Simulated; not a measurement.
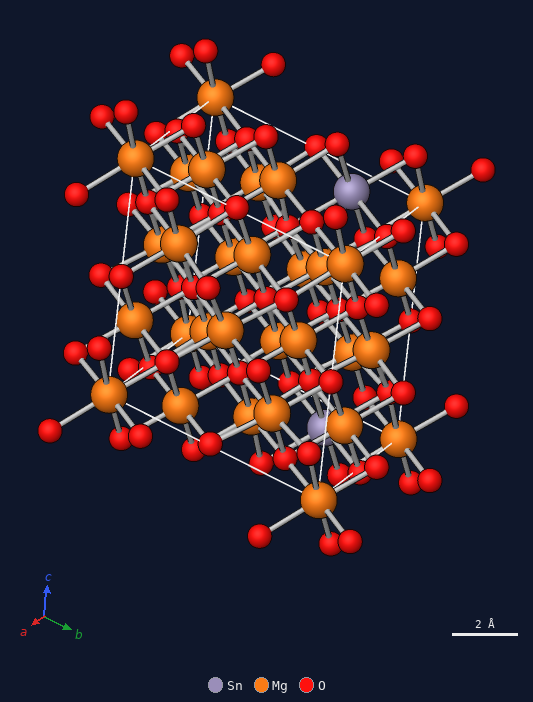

*The input geometry (ball-and-stick view of the cell of the calculation, seen slightly off an axis; bonded neighbours outside the cell are drawn too).*

Near neighbours in the crystal (not all of them lie inside the picture): Sn has 6 O at 2.30 Å; Mg has 6 O at 1.96 to 2.16 Å; O has 5 Mg at 1.96 to 2.16 Å and 1 Sn at 2.30 Å; O has 6 Mg at 2.09 to 2.13 Å.

**Single-point calculation, with input and output: Mg15SnO16**

- system: Mg15SnO16 (defect cell, 32 atoms in the cell)
- method: DFT, PBE, plane waves, PAW, no spin polarisation

The structure derives from a Materials Project entry.

Input file
```yaml
crystal:
  lattice:
    - [-4.2535896552, 4.2535896552, -4.2535896552]
    - [4.2535896552, 4.2535896552, 4.2535896552]
    - [4.2535896552, -4.2535896552, -4.2535896552]
  atoms:
    - { symbol: Sn, position: [0.25, 0.75, 0.0] }
    - { symbol: Mg, position: [-0.0038943546, 0.0038943546, 0.0] }
    - { symbol: Mg, position: [0.5038943546, 0.75, 0.7461056454] }
    - { symbol: Mg, position: [0.75, 0.25, 0.0] }
    - { symbol: Mg, position: [0.25, 0.0038943546, 0.7461056454] }
    - { symbol: Mg, position: [0.5038943546, 0.4961056454, 0.0] }
    - { symbol: Mg, position: [-0.0038943546, 0.2422112908, 0.7461056454] }
    - { symbol: Mg, position: [0.75, 0.75, 0.5] }
    - { symbol: Mg, position: [0.5038943546, 0.0038943546, 0.5077887092] }
    - { symbol: Mg, position: [0.7422112908, 0.4961056454, 0.7461056454] }
    - { symbol: Mg, position: [-0.0038943546, 0.75, 0.2538943546] }
    - { symbol: Mg, position: [0.25, 0.25, 0.5] }
    - { symbol: Mg, position: [-0.0038943546, 0.4961056454, 0.4922112908] }
    - { symbol: Mg, position: [0.7577887092, 0.0038943546, 0.2538943546] }
    - { symbol: Mg, position: [0.5038943546, 0.2577887092, 0.2538943546] }
    - { symbol: Mg, position: [0.25, 0.4961056454, 0.2538943546] }
    - { symbol: O, position: [0.25, 0.4801780775, 0.7301780775] }
    - { symbol: O, position: [-0.0198219225, 0.75, 0.7301780775] }
    - { symbol: O, position: [0.5, 0.5, 0.5] }
    - { symbol: O, position: [0.75, 0.0, 0.75] }
    - { symbol: O, position: [0.25, 0.75, 0.5] }
    - { symbol: O, position: [0.5, 0.25, 0.75] }
    - { symbol: O, position: [0.0, 0.0, 0.5] }
    - { symbol: O, position: [0.75, 0.5, 0.25] }
    - { symbol: O, position: [0.5198219225, 0.75, 0.2698219225] }
    - { symbol: O, position: [0.75, 0.25, 0.5] }
    - { symbol: O, position: [-0.0198219225, 0.4801780775, 0.0] }
    - { symbol: O, position: [0.25, 0.0198219225, 0.2698219225] }
    - { symbol: O, position: [0.0, 0.25, 0.25] }
    - { symbol: O, position: [0.75, 0.75, 0.0] }
    - { symbol: O, position: [0.5198219225, 0.0198219225, 0.0] }
    - { symbol: O, position: [0.25, 0.25, 0.0] }
  host:
    lattice:
      - [0.0, 2.1267948276, 2.1267948276]
      - [2.1267948276, 0.0, 2.1267948276]
      - [2.1267948276, 2.1267948276, 0.0]
    atoms:
      - { symbol: Mg, position: [0.0, 0.0, 0.0] }
      - { symbol: O, position: [0.5, 0.5, 0.5] }
  symmetry: { detect: false }
basis:
  ecutwfc: 420
  xc_grid: 2
  ecutrho_ratio: 12
kpoints:
  mp_grid: { grid: [2, 2, 2], shift: [0.5, 0.5, 0.5] }
hamiltonian:
  xc: pbe
scf:
  occupations: { method: gaussian, width: 0.01 }
output:
  forces: true
  eigenvalues: true
```

Run on 4 threads of Arm Neoverse V1, 24 GiB of memory available, shared host.

Launch command:
```bash
dft run input.yaml --threads 4 --pin off --max-ram 6144MiB --backend cpu --events-out ev --progress --plain --runs-dir out
```

What the program printed
```
Engine: dft, aarch64-unknown-linux-gnu
Pseudopotentials: kind: paw
Pseudopotential: Sn, paw, valence charge 14, recommended cutoff 420 eV (normal), Sn.paw
Pseudopotential: Mg, paw, valence charge 10, recommended cutoff 420 eV (normal), Mg.paw
Pseudopotential: O, paw, valence charge 6, recommended cutoff 420 eV (normal), O.paw
Functional definition: PBE
  parameter kappa = 0.804
  parameter beta = 0.06672455060314922
  exchange = pbe_x(kappa = kappa, mu = beta*pi^2/3)
  correlation = pbe_c(beta = beta)
Crystal: 32 atoms, lattice volume = 307.841 Å³
Basis set: ecut = 420 eV, 6051 PW (Γ), exchange–correlation on 180×180×180 points (8 copies of the dense FFT grid, shifted against one another)
Bands: 162, of which v1, the nominal top of the filled ones, is band 130 counted from 1 (129 counted from 0)
Symmetry: 1 space group operations
k-points: 4 of 8 (time reversal used)
Non-local potential: Sn, projectors of the file, l = 0: 2, l = 1: 2, l = 2: 2, l = 3: 2
Non-local potential: Mg, projectors of the file, l = 0: 3, l = 1: 2, l = 2: 1
Non-local potential: O, projectors of the file, l = 0: 2, l = 1: 2, l = 2: 1
PAW form: soft (Blöchl's): semilocal exchange-correlation on the pseudo side does not see the compensation charge
PAW one-centre angular grid: Sn, 590 points (default); XC on 64 Gauss nodes
PAW one-centre angular grid: Mg, 110 points (default); XC on 64 Gauss nodes
PAW one-centre angular grid: O, 110 points (default); XC on 64 Gauss nodes
Initial density: superposition of atomic densities (neutral atoms: chi_scale 0, normalization atom), corrected by the library's trained network
Initial wavefunctions: pseudopotential atomic-orbital guess
Functional: x = pbe(κ = 0.804, μ = 0.2195149727645171), c = pbe(β = 0.06672455060314922)
SCF iter   1: F=—  HF=-44000.205744 eV  |F-HF|=—  |Δ(HF+E_count)|=         —  Δρ=5.13e-3  dr2=3.65e-2  ethr=1.77e-3  ⟨swp⟩=6.0  Hψ=2747  notcnv=0  defer=7
preconditioner: auto → Resta (q_TF=auto, 2.653 Å⁻¹)  ε∞=3.3  [insulator: Δε(μ)=2.908 eV  Ē_g=16.368 eV  σ=0.010 eV  W_gap=1.00  n_scr=86 (ndim 8)  ℏωp=25.0 eV  f_vac=0.000  D(μ)=0.00/eV (n_scr^D=0)  ε∞_Penn≈3.3]
SCF iter   2: F=—  HF=-44000.197713 eV  |F-HF|=—  |Δ(HF+E_count)|=   8.03e-3  Δρ=2.34e-3  dr2=8.19e-3  ethr=1.40e-5  ⟨swp⟩=2.0  Hψ=873  notcnv=0  defer=109
SCF iter   3: F=—  HF=-44000.195578 eV  |F-HF|=—  |Δ(HF+E_count)|=   2.14e-3  Δρ=2.74e-4  dr2=4.23e-4  ethr=3.15e-6  ⟨swp⟩=2.0  Hψ=818  notcnv=0  defer=65
automatic band count: iteration 3 solves 151 bands in place of 162: the levels show a gap, and the empty bands left out lie too high to hold charge; the band table lists the bands solved (type scf.n_extra_bands for more)
SCF iter   4: F=—  HF=-44000.195476 eV  |F-HF|=—  |Δ(HF+E_count)|=   1.02e-4  Δρ=8.61e-5  dr2=3.92e-5  ethr=1.63e-7  ⟨swp⟩=2.0  Hψ=782  notcnv=0  defer=65
SCF iter   5: F=—  HF=-44000.195320 eV  |F-HF|=—  |Δ(HF+E_count)|=   1.55e-4  Δρ=2.35e-5  dr2=1.85e-6  ethr=1.51e-8  ⟨swp⟩=2.0  Hψ=819  notcnv=0  defer=65
SCF iter   6: F=—  HF=-44000.195320 eV  |F-HF|=—  |Δ(HF+E_count)|=   3.25e-7  Δρ=7.10e-6  dr2=1.02e-7  ethr=7.10e-10  ⟨swp⟩=2.0  Hψ=819  notcnv=0  defer=65
SCF iter   7: F=-44000.195320 eV  HF=-44000.195320 eV  |F-HF|=3.64e-10  |Δ(HF+E_count)|=   2.66e-8  Δρ=1.36e-6  dr2=4.85e-9  ethr=3.85e-11  ⟨swp⟩=10.5  Hψ=2670  notcnv=0
SCF 1 converged in 7 iterations: F = -44000.195320 eV  dr2 = 4.85e-9
  greatest PAW one-centre occupation: 1.000 electrons in one spin orbital (limit 2), on the Mg atom at site 3 (counted from 0), in its partial waves of l = 0
```

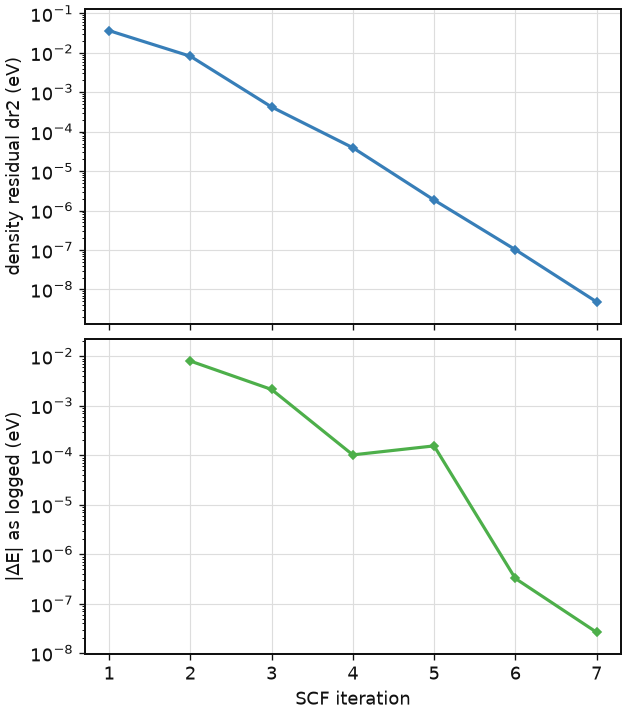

*Convergence of the self-consistent field: density residual dr2 and size of the energy change against the SCF iteration.*

The residual falls at every step.

```
SCF converged after 7 iterations
Free energy (F): -44000.195320 eV
Harris-Foulkes:  -44000.195320 eV  (|F-HF|=3.64e-10)
Internal energy: -44000.195320 eV  (E = F + TS)
E sigma→0 (E₀):  -44000.195320 eV
Fermi energy:    12.899295 eV
--- Per-component energies (eV) ---
  E_band       = -4391.439391
  E_kinetic    = 4206.784475
  E_local      = -24947.256944  (includes V_loc(G=0)·N_el)
  E_nonlocal   = 2158.488663
  E_hartree    = 8867.053128
  E_xc         = -2040.546056
  E_vxc        = -2220.042213  (∫ρ·V_xc dr)
  E_paw        = -11041.665784  (= ΣΔE_a)
  E_vpaw       = -1323.521430  (= ΣTr[D̂ρ^β])
  E_aug_tail   = 0.000040  (compensation charges beyond the density's cutoff)
  E_ewald      = -21203.052842
  E_smearing   = -0.000000  (= −TS)
  E_closure    = 0.000000  (closes the sum)
  Σ components = -44000.195320   (vs F -44000.195320, Δ=0.00e0)
--- Forces (eV/Å), atoms counted from 1 ---
  atom   1  Sn     0.00000217    -0.00000029     0.00000038
  atom   2  Mg    -0.01053465    -0.00000000    -0.01053471
  atom   3  Mg     0.01053359    -0.01053328     0.00000015
  atom   4  Mg     0.00000004     0.00000013    -0.00000000
  atom   5  Mg     0.00000017    -0.01053401    -0.01053409
  atom   6  Mg     0.01053348    -0.00000009     0.01053329
  atom   7  Mg     0.01053373     0.01053337     0.00000007
  atom   8  Mg     0.00000006    -0.00000003     0.00000009
  atom   9  Mg    -0.01053442    -0.00000001     0.01053460
  atom  10  Mg     0.00000010     0.01053418    -0.01053439
  atom  11  Mg    -0.01053481     0.01053475    -0.00000008
  atom  12  Mg    -0.00000007     0.00000002    -0.00000002
  atom  13  Mg     0.01053359    -0.00000004    -0.01053344
  atom  14  Mg     0.00000032    -0.01053394     0.01053407
  atom  15  Mg    -0.01053448    -0.01053457    -0.00000006
  atom  16  Mg     0.00000025     0.01053396     0.01053414
  atom  17  O     -0.01944591     0.00000012    -0.00000007
  atom  18  O     -0.00000067     0.00000012     0.01944884
  atom  19  O      0.00000006     0.00000003     0.00000008
  atom  20  O     -0.00000003    -0.00000001     0.00000004
  atom  21  O      0.00000010    -0.00000015    -0.00000016
  atom  22  O      0.00000006    -0.00000008     0.00000004
  atom  23  O      0.00000011    -0.00000001    -0.00000004
  atom  24  O      0.00000007     0.00000000    -0.00000001
  atom  25  O     -0.00000062     0.00000013    -0.01944819
  atom  26  O      0.00000002     0.00000013    -0.00000012
  atom  27  O     -0.00000061    -0.01944894    -0.00000006
  atom  28  O      0.01945103     0.00000008    -0.00000011
  atom  29  O      0.00000016    -0.00000001    -0.00000002
  atom  30  O      0.00000013    -0.00000020     0.00000020
  atom  31  O     -0.00000067     0.01944809    -0.00000009
  atom  32  O      0.00000004     0.00000018     0.00000017
  max |Σ_I F_I| component: 2.33e-6 eV/Å
--- Band table (eV) ---
  k-point 0: bands = ["-64.0735", "-64.0735", "-64.0735", "-64.0728", "-64.0697", "-64.0697", "-64.0697", "-64.0697", "-64.0697", "-64.0690", "-64.0690", "-64.0690", "-63.4005", "-63.4004", "-63.4004", "-30.8675", "-30.8639", "-30.8639", "-30.8639", "-30.8571", "-30.8571", "-30.8571", "-30.8499", "-30.8499", "-30.8499", "-30.8435", "-30.8435", "-30.8435", "-30.8435", "-30.8435", "-30.8415", "-30.8362", "-30.8362", "-30.8257", "-30.8257", "-30.8257", "-30.8212", "-30.8212", "-30.8212", "-30.8193", "-30.8193", "-30.8193", "-30.8121", "-30.8121", "-30.8121", "-30.8089", "-30.8089", "-30.8085", "-30.8031", "-30.8031", "-30.8031", "-30.1761", "-30.1760", "-30.1760", "-30.1754", "-30.1754", "-30.1754", "-30.1501", "-30.1491", "-30.1491", "-10.2628", "-10.2628", "-10.0459", "-10.0459", "-10.0459", "-8.2759", "-8.2537", "-8.2537", "-8.2537", "-7.5026", "-7.5026", "-7.5026", "-7.4538", "-7.3624", "-7.3624", "-7.3624", "-7.3355", "-7.3355", "-7.3355", "-7.2713", "-7.2713", "2.6083", "4.3465", "4.3465", "4.3465", "4.5602", "4.5602", "4.5602", "4.7068", "4.7068", "4.7068", "4.7116", "4.7116", "5.5001", "5.7319", "5.7319", "5.7319", "6.2928", "6.2928", "6.2928", "6.3368", "6.3368", "6.3368", "6.4706", "6.5391", "6.5391", "6.6463", "6.6463", "6.6463", "7.3041", "7.3041", "7.3179", "7.3179", "7.3179", "7.3645", "7.3645", "7.3645", "7.4048", "7.4444", "7.4444", "7.4444", "8.0012", "8.0012", "8.0012", "8.0705", "8.0705", "8.1012", "8.1012", "8.1012", "11.4697", "14.4937", "14.4937", "14.4937", "16.1380", "16.3994", "16.3994", "16.3994", "17.6835", "17.6835", "17.6835", "18.0209", "18.0209", "18.1467", "18.1467", "18.1467", "18.4714", "19.1520", "19.1520", "19.1520", "19.6616", "19.6616"]
  k-point 1: bands = ["-64.0749", "-64.0726", "-64.0726", "-64.0713", "-64.0707", "-64.0707", "-64.0707", "-64.0704", "-64.0690", "-64.0689", "-64.0689", "-64.0682", "-63.4005", "-63.4004", "-63.4004", "-30.8700", "-30.8654", "-30.8591", "-30.8591", "-30.8558", "-30.8558", "-30.8555", "-30.8531", "-30.8518", "-30.8518", "-30.8509", "-30.8500", "-30.8465", "-30.8407", "-30.8402", "-30.8402", "-30.8333", "-30.8333", "-30.8318", "-30.8230", "-30.8229", "-30.8229", "-30.8205", "-30.8184", "-30.8170", "-30.8153", "-30.8152", "-30.8152", "-30.8133", "-30.8123", "-30.8094", "-30.8094", "-30.8088", "-30.8065", "-30.8065", "-30.8009", "-30.1765", "-30.1765", "-30.1757", "-30.1757", "-30.1750", "-30.1750", "-30.1494", "-30.1494", "-30.1494", "-10.2675", "-10.2645", "-10.0458", "-10.0458", "-10.0458", "-8.6307", "-8.0079", "-7.9376", "-7.9376", "-7.8602", "-7.5869", "-7.5869", "-7.5735", "-7.5436", "-7.4765", "-7.3312", "-7.3312", "-7.2875", "-7.2452", "-7.1788", "-7.1146", "2.4969", "4.2631", "4.2631", "4.2899", "4.4927", "4.5325", "4.5325", "4.7448", "5.0056", "5.0539", "5.0539", "5.3092", "5.3706", "5.3706", "5.5010", "5.5469", "5.5469", "5.6141", "5.8733", "6.4251", "6.4251", "6.6195", "6.8376", "6.9643", "6.9643", "7.1022", "7.1333", "7.1353", "7.1368", "7.1602", "7.2127", "7.2127", "7.2616", "7.2616", "7.3410", "7.3410", "7.3549", "7.3732", "7.6975", "7.7112", "7.7112", "7.7859", "7.7891", "7.7891", "7.8294", "7.9106", "8.1572", "8.1572", "11.4048", "14.3289", "14.8538", "14.8538", "15.4125", "16.5699", "16.9170", "16.9170", "16.9767", "17.4562", "17.8780", "17.9441", "18.0397", "18.0397", "18.3628", "18.3628", "18.3776", "18.7537", "19.2897", "19.3123", "19.5685", "19.5685"]
  k-point 2: bands = ["-64.0749", "-64.0726", "-64.0726", "-64.0713", "-64.0707", "-64.0707", "-64.0707", "-64.0704", "-64.0690", "-64.0689", "-64.0689", "-64.0682", "-63.4005", "-63.4004", "-63.4004", "-30.8700", "-30.8654", "-30.8591", "-30.8591", "-30.8558", "-30.8558", "-30.8555", "-30.8531", "-30.8518", "-30.8518", "-30.8509", "-30.8500", "-30.8465", "-30.8407", "-30.8402", "-30.8402", "-30.8333", "-30.8333", "-30.8318", "-30.8230", "-30.8229", "-30.8229", "-30.8205", "-30.8184", "-30.8170", "-30.8153", "-30.8152", "-30.8152", "-30.8133", "-30.8123", "-30.8094", "-30.8094", "-30.8088", "-30.8065", "-30.8065", "-30.8009", "-30.1765", "-30.1765", "-30.1757", "-30.1757", "-30.1750", "-30.1750", "-30.1494", "-30.1494", "-30.1494", "-10.2675", "-10.2645", "-10.0458", "-10.0458", "-10.0458", "-8.6307", "-8.0079", "-7.9376", "-7.9376", "-7.8602", "-7.5869", "-7.5869", "-7.5735", "-7.5436", "-7.4765", "-7.3312", "-7.3312", "-7.2875", "-7.2452", "-7.1788", "-7.1146", "2.4969", "4.2631", "4.2631", "4.2899", "4.4927", "4.5325", "4.5325", "4.7448", "5.0056", "5.0539", "5.0539", "5.3092", "5.3706", "5.3706", "5.5010", "5.5469", "5.5469", "5.6141", "5.8733", "6.4251", "6.4251", "6.6195", "6.8376", "6.9643", "6.9643", "7.1022", "7.1333", "7.1353", "7.1368", "7.1602", "7.2127", "7.2127", "7.2616", "7.2616", "7.3410", "7.3410", "7.3549", "7.3732", "7.6975", "7.7112", "7.7112", "7.7859", "7.7891", "7.7891", "7.8294", "7.9106", "8.1572", "8.1572", "11.4048", "14.3289", "14.8538", "14.8538", "15.4125", "16.5699", "16.9170", "16.9170", "16.9767", "17.4562", "17.8780", "17.9441", "18.0397", "18.0397", "18.3628", "18.3628", "18.3776", "18.7537", "19.2897", "19.3123", "19.5685", "19.5685"]
  k-point 3: bands = ["-64.0749", "-64.0726", "-64.0726", "-64.0713", "-64.0707", "-64.0707", "-64.0707", "-64.0704", "-64.0690", "-64.0689", "-64.0689", "-64.0682", "-63.4005", "-63.4004", "-63.4004", "-30.8700", "-30.8654", "-30.8591", "-30.8591", "-30.8558", "-30.8558", "-30.8555", "-30.8531", "-30.8518", "-30.8518", "-30.8509", "-30.8500", "-30.8465", "-30.8407", "-30.8402", "-30.8402", "-30.8333", "-30.8333", "-30.8318", "-30.8230", "-30.8229", "-30.8229", "-30.8205", "-30.8184", "-30.8170", "-30.8153", "-30.8152", "-30.8152", "-30.8133", "-30.8123", "-30.8094", "-30.8094", "-30.8088", "-30.8065", "-30.8065", "-30.8009", "-30.1765", "-30.1765", "-30.1757", "-30.1757", "-30.1750", "-30.1750", "-30.1494", "-30.1494", "-30.1494", "-10.2675", "-10.2645", "-10.0458", "-10.0458", "-10.0458", "-8.6307", "-8.0079", "-7.9376", "-7.9376", "-7.8602", "-7.5869", "-7.5869", "-7.5735", "-7.5436", "-7.4765", "-7.3312", "-7.3312", "-7.2875", "-7.2452", "-7.1788", "-7.1146", "2.4969", "4.2631", "4.2631", "4.2899", "4.4927", "4.5325", "4.5325", "4.7448", "5.0056", "5.0539", "5.0539", "5.3092", "5.3706", "5.3706", "5.5010", "5.5469", "5.5469", "5.6141", "5.8733", "6.4251", "6.4251", "6.6195", "6.8376", "6.9643", "6.9643", "7.1022", "7.1333", "7.1353", "7.1368", "7.1602", "7.2127", "7.2127", "7.2616", "7.2616", "7.3410", "7.3410", "7.3549", "7.3732", "7.6975", "7.7112", "7.7112", "7.7859", "7.7891", "7.7891", "7.8294", "7.9106", "8.1572", "8.1572", "11.4048", "14.3289", "14.8538", "14.8538", "15.4125", "16.5699", "16.9170", "16.9170", "16.9767", "17.4562", "17.8780", "17.9441", "18.0397", "18.0397", "18.3628", "18.3628", "18.3776", "18.7537", "19.2897", "19.3123", "19.5685", "19.5685"]
```

Key numbers

```csv
quantity,value
outcome,converged
electrons treated,260
free energy,−44000.1953 eV
Fermi energy,12.899 eV
gap on the k-point mesh,2.86 eV
largest force (length of the vector),0.019 eV/Å
wall time,8.2 s (CPU time 31 s)
peak memory,1.6 GiB
```

Remarks

Settings chosen away from the usual ones: crystal.symmetry set to {"detect": false}; basis.ecutrho_ratio set to 12.
